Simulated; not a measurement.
# SiN4H8: single points with varied inputs, part 2 of 2

Gaussian basis; the settings change from run to run. The steps go on from the part before.

## Step 8: RPBE/aug-pcseg-2

Set apart from the defaults: D3(BJ) with three-body dispersion, relativity set to none.

Input file in.yaml:

```yaml
crystal:
  periodic: [false, false, false]
  atoms:
    - {symbol: N, position_ang: [-0.860161, 1.428187, -0.394580]}
    - {symbol: Si, position_ang: [0.001582, -0.002670, 0.001135]}
    - {symbol: N, position_ang: [-0.910590, -1.098384, 0.957112]}
    - {symbol: N, position_ang: [0.401742, -0.627567, -1.546745]}
    - {symbol: N, position_ang: [1.375346, 0.287074, 0.988743]}
    - {symbol: H, position_ang: [-1.375272, 1.921570, 0.315583]}
    - {symbol: H, position_ang: [-0.492946, 2.060201, -1.087229]}
    - {symbol: H, position_ang: [-1.695562, -1.585945, 0.558115]}
    - {symbol: H, position_ang: [-1.053954, -0.911518, 1.936181]}
    - {symbol: H, position_ang: [-0.300934, -0.673883, -2.266572]}
    - {symbol: H, position_ang: [1.065040, -1.379703, -1.632909]}
    - {symbol: H, position_ang: [1.854180, -0.485544, 1.422137]}
    - {symbol: H, position_ang: [2.012129, 1.033381, 0.763730]}
basis:
  gaussian: {orbitals: aug-pcseg-2}
hamiltonian: {xc: {name: RPBE}, dispersion: d3bjatm, pseudopotentials: {relativity: none}}
output: {forces: true}
```

Command:

```sh
dft run in.yaml --threads 4 --pin off --events-out ev --progress --plain --max-ram 10444MiB
```

What it wrote, cut to the lines that bear on the results:

```text
Functional definition: RPBE
  name "RPBE"
  cite "Hammer, Hansen & Nørskov, Phys. Rev. B 59, 7413 (1999) doi:10.1103/PhysRevB.59.7413"
  cite "Perdew, Burke & Ernzerhof, Phys. Rev. Lett. 77, 3865 (1996) doi:10.1103/PhysRevLett.77.3865"
[...]
1562 factors; their error is unknown
[...]
mean field -13974.14350232 eV, -513.5403016956 hartree, gradient 4.4e-5 eV, S^2 0.000000; 0 other end points of the search recorded, 0 dependent functions left out
[...]
reference -13974.14358364 eV, -513.5403046841 hartree; 25, 25 occupied and 393, 393 virtual orbitals, 1562 factors
Total energy: -13975.61004616 eV, -513.5941961878 hartree
Atom 0 at    -0.860161     1.428187    -0.394580 Å, force    -0.204898     0.019330    -0.135458 eV/Å
Atom 1 at     0.001582    -0.002670     0.001135 Å, force     0.000029    -0.000036    -0.000063 eV/Å
[...]
Atom 3 at     0.401742    -0.627567    -1.546745 Å, force     0.130612     0.110468    -0.177279 eV/Å
Atom 4 at     1.375346     0.287074     0.988743 Å, force     0.003897     0.091028     0.228940 eV/Å
Atom 5 at    -1.375272     1.921570     0.315583 Å, force    -0.155619     0.157500     0.230756 eV/Å
Atom 6 at    -0.492946     2.060201    -1.087229 Å, force     0.124026     0.210708    -0.218783 eV/Å
Atom 7 at    -1.695562    -1.585945     0.558115 Å, force    -0.253325    -0.146514    -0.129115 eV/Å
Atom 8 at    -1.053954    -0.911518     1.936181 Å, force    -0.054736     0.065414     0.316879 eV/Å
Atom 9 at    -0.300934    -0.673883    -2.266572 Å, force    -0.231049    -0.023900    -0.231778 eV/Å
Atom 10 at     1.065040    -1.379703    -1.632909 Å, force     0.205315    -0.244279    -0.021581 eV/Å
Atom 11 at     1.854180    -0.485544     1.422137 Å, force     0.161749    -0.252230     0.133709 eV/Å
Atom 12 at     2.012129     1.033381     0.763730 Å, force     0.203624     0.233263    -0.080122 eV/Å
Dipole moment:    -0.000005    -0.000011    -0.000001 e Å
```

Wall time 7 s (4 threads of Arm Neoverse V1, shared host); peak memory 0.81 GiB.

Largest force 0.328 eV/Å, dipole 0.00 D.

## Step 9: B2PLYP/def2-mTZVP

Options: atoms shaken by 0.08 Å.

Input file in.yaml:

```yaml
crystal:
  periodic: [false, false, false]
  atoms:
    - {symbol: N, position_ang: [-0.904126, 1.506967, -0.382611]}
    - {symbol: Si, position_ang: [0.080042, -0.014450, -0.008697]}
    - {symbol: N, position_ang: [-1.022263, -1.094280, 1.060078]}
    - {symbol: N, position_ang: [0.333630, -0.515963, -1.663338]}
    - {symbol: N, position_ang: [1.340591, 0.281989, 0.998435]}
    - {symbol: H, position_ang: [-1.403798, 1.912655, 0.325746]}
    - {symbol: H, position_ang: [-0.597952, 1.890199, -1.143249]}
    - {symbol: H, position_ang: [-1.778567, -1.656025, 0.613426]}
    - {symbol: H, position_ang: [-1.146254, -0.901533, 2.020857]}
    - {symbol: H, position_ang: [-0.350804, -0.582414, -2.392010]}
    - {symbol: H, position_ang: [0.958015, -1.336203, -1.638217]}
    - {symbol: H, position_ang: [1.907285, -0.581628, 1.302789]}
    - {symbol: H, position_ang: [2.030053, 1.155510, 0.666462]}
basis:
  gaussian: {orbitals: def2-mTZVP}
hamiltonian: {xc: {name: B2PLYP}}
output: {forces: true}
```

Launched as before.

What it wrote, cut to the lines that bear on the results:

```text
Functional definition: B2PLYP
  name "B2PLYP"
  cite "Grimme, J. Chem. Phys. 124, 034108 (2006) doi:10.1063/1.2148954"
  cite "Becke, Phys. Rev. A 38, 3098 (1988) doi:10.1103/PhysRevA.38.3098"
  cite "Lee, Yang & Parr, Phys. Rev. B 37, 785 (1988) doi:10.1103/PhysRevB.37.785"
[...]
1089 factors; integrals over basis functions are off by at most 1.1e-3 eV
[...]
mean field -13954.98560654 eV, -512.8362620112 hartree, gradient 3.0e-6 eV, S^2 0.000000; 0 other end points of the search recorded, 0 dependent functions left out
9 core orbitals not correlated: weight in the atoms' cores, before any rotation towards them, 1.000 or more for the frozen orbitals, at most 0.000 for the correlated occupied ones
reference -13954.98577930 eV, -512.8362683602 hartree; 16, 16 occupied and 97, 97 virtual orbitals, 1089 factors
second order -26.50977204 eV of doubles, -0.00000000 eV of singles
[...]
Atom 3 at     0.333630    -0.515963    -1.663338 Å, force     1.676429    -1.035317     1.657523 eV/Å
Atom 4 at     1.340591     0.281989     0.998435 Å, force     5.662841     1.380996     0.572360 eV/Å
Atom 5 at    -1.403798     1.912655     0.325746 Å, force    -1.293556     1.792399     1.413800 eV/Å
Atom 6 at    -0.597952     1.890199    -1.143249 Å, force     1.564274     3.869599    -5.175354 eV/Å
Atom 7 at    -1.778567    -1.656025     0.613426 Å, force     0.909678     0.874599     0.787818 eV/Å
Atom 8 at    -1.146254    -0.901533     2.020857 Å, force    -0.225178     0.162689     0.921434 eV/Å
Atom 9 at    -0.350804    -0.582414    -2.392010 Å, force    -0.439137    -0.052745     0.049397 eV/Å
Atom 10 at     0.958015    -1.336203    -1.638217 Å, force    -0.394909     0.429164    -0.795068 eV/Å
Atom 11 at     1.907285    -0.581628     1.302789 Å, force    -0.903531     2.068595    -0.472407 eV/Å
Atom 12 at     2.030053     1.155510     0.666462 Å, force    -2.264709    -3.300923     1.301882 eV/Å
Dipole moment:     0.270173    -0.156573    -0.089824 e Å
```

Run time: 4.8 s. Hardware: 4 threads of Arm Neoverse V1, shared host; peak memory 0.31 GiB.

Largest force 8.358 eV/Å, dipole 1.56 D.

## Step 10: wB97X-V/def2-mTZVPP

Options: coordinates scaled by 0.96, relativity set to none, the search for lower states set to off.

Input file in.yaml:

```yaml
crystal:
  periodic: [false, false, false]
  atoms:
    - {symbol: N, position_ang: [-0.825755, 1.371060, -0.378797]}
    - {symbol: Si, position_ang: [0.001519, -0.002563, 0.001089]}
    - {symbol: N, position_ang: [-0.874167, -1.054449, 0.918827]}
    - {symbol: N, position_ang: [0.385672, -0.602464, -1.484875]}
    - {symbol: N, position_ang: [1.320332, 0.275591, 0.949194]}
    - {symbol: H, position_ang: [-1.320261, 1.844707, 0.302959]}
    - {symbol: H, position_ang: [-0.473228, 1.977793, -1.043739]}
    - {symbol: H, position_ang: [-1.627740, -1.522507, 0.535790]}
    - {symbol: H, position_ang: [-1.011796, -0.875057, 1.858734]}
    - {symbol: H, position_ang: [-0.288897, -0.646928, -2.175909]}
    - {symbol: H, position_ang: [1.022438, -1.324515, -1.567593]}
    - {symbol: H, position_ang: [1.780013, -0.466122, 1.365252]}
    - {symbol: H, position_ang: [1.931644, 0.992046, 0.733180]}
basis:
  gaussian: {orbitals: def2-mTZVPP}
hamiltonian: {xc: {name: wB97X-V}, pseudopotentials: {relativity: none}}
scf: {lower_state_search: off}
output: {forces: true}
```

Launched as before.

What it wrote, cut to the lines that bear on the results:

```text
Functional definition: wB97X-V
  name "wB97X-V"
  cite "Mardirossian & Head-Gordon, Phys. Chem. Chem. Phys. 16, 9904 (2014) doi:10.1039/C3CP54374A"
  cite "Becke, J. Chem. Phys. 107, 8554 (1997) doi:10.1063/1.475007"
  cite "Vydrov & Van Voorhis, J. Chem. Phys. 133, 244103 (2010) doi:10.1063/1.3521275"
[...]
      + integral(e_c_pw_opposite_spin*poly(b97_u_opposite, cos0, cos1)) + vv10(b, c)
[...]
1324 factors; their error is unknown
406 factors; integrals over basis functions are off by at most 2.7e-6 eV
[...]
mean field -13970.35358756 eV, -513.4010248970 hartree, gradient 5.8e-6 eV, S^2 0.000000; 0 other end points of the search recorded, 0 dependent functions left out
[...]
reference -13970.35358597 eV, -513.4010248386 hartree; 25, 25 occupied and 138, 138 virtual orbitals, 1324 factors
Total energy: -13970.35358597 eV, -513.4010248386 hartree
[...]
Atom 5 at    -1.320261     1.844707     0.302959 Å, force    -1.240609     1.154015     1.549086 eV/Å
Atom 6 at    -0.473228     1.977793    -1.043739 Å, force     0.736307     1.450520    -1.599510 eV/Å
Atom 7 at    -1.627740    -1.522507     0.535790 Å, force    -1.770875    -1.189375    -0.848590 eV/Å
Atom 8 at    -1.011796    -0.875057     1.858734 Å, force    -0.318527     0.323087     2.235768 eV/Å
Atom 9 at    -0.288897    -0.646928    -2.175909 Å, force    -1.519788    -0.082584    -1.699414 eV/Å
Atom 10 at     1.022438    -1.324515    -1.567593 Å, force     1.540602    -1.677868    -0.285742 eV/Å
Atom 11 at     1.780013    -0.466122     1.365252 Å, force     1.102037    -1.691107     1.063100 eV/Å
Atom 12 at     1.931644     0.992046     0.733180 Å, force     1.470780     1.713177    -0.414799 eV/Å
Dipole moment:    -0.000004    -0.000012    -0.000003 e Å
Checks for a lower state left out: stability, starts, cluster_reference, orbital_swaps, neighbouring_geometries, increment
```

Wall time 4.7 s (4 threads of Arm Neoverse V1, shared host); peak memory 0.45 GiB.

Largest force 2.296 eV/Å, dipole 0.00 D.

## Step 11: The runs in one table

```
               level  charge  multiplicity               geometry  functions  energy (eV)   time
   PBE0/x2c-TZVPPall       0             1   shaken, point charge        278   -13980.125   27 s
   CAM-B3LYP/cc-pVTZ       0             1  relaxed, point charge        266   -13972.256  3.4 s
 LC-wPBE/aug-pcseg-2       1             2                relaxed        418   -13959.952   50 s
      PBE0/def2-TZVP       0             1                relaxed        209   -13964.507  3.4 s
B2GP-PLYP/def2-TZVPP       0             3                relaxed        278   -13958.364   21 s
    RPA/x2c-TZVPPall      -1             2                relaxed        278   -13971.382   31 s
    RPBE/aug-pcseg-2       0             1                relaxed        418   -13975.610    7 s
   B2PLYP/def2-mTZVP       0             1                 shaken        122   -13962.143  4.8 s
 wB97X-V/def2-mTZVPP       0             1                 scaled        163   -13970.354  4.7 s
```

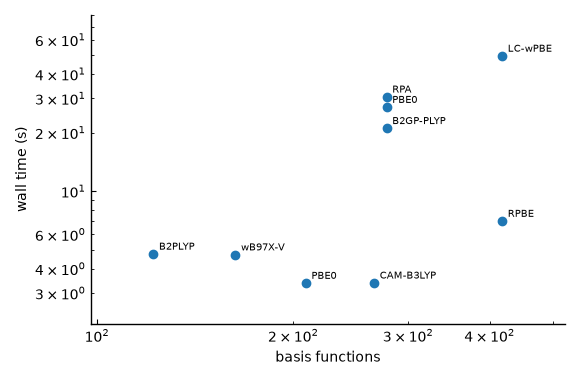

Wall time against the number of basis functions (shared host).

## Step 12: Results

The summary covers parts 1 to 2.

| quantity | value |
| --- | --- |
| runs | 9 |
| quickest | PBE0/def2-TZVP, 3.4 s |
| slowest | LC-wPBE/aug-pcseg-2, 50 s |
| spread of total energies, same state and geometry | 11.1 eV |
| dipole, same state and geometry | 0.00 to 0.00 D |

**Reading.** Run time spans a factor of 15, from PBE0/def2-TZVP to LC-wPBE/aug-pcseg-2. The jobs differ in tasks and options as well as level. The totals spread over 11 eV; they can't be compared across methods or bases. At the PBE0-D4/def2-TZVP geometry and in the same state, runs without warnings or point charges leave forces up to 0.33 eV/Å (RPBE/aug-pcseg-2), against 8.4 eV/Å where the atoms were moved.
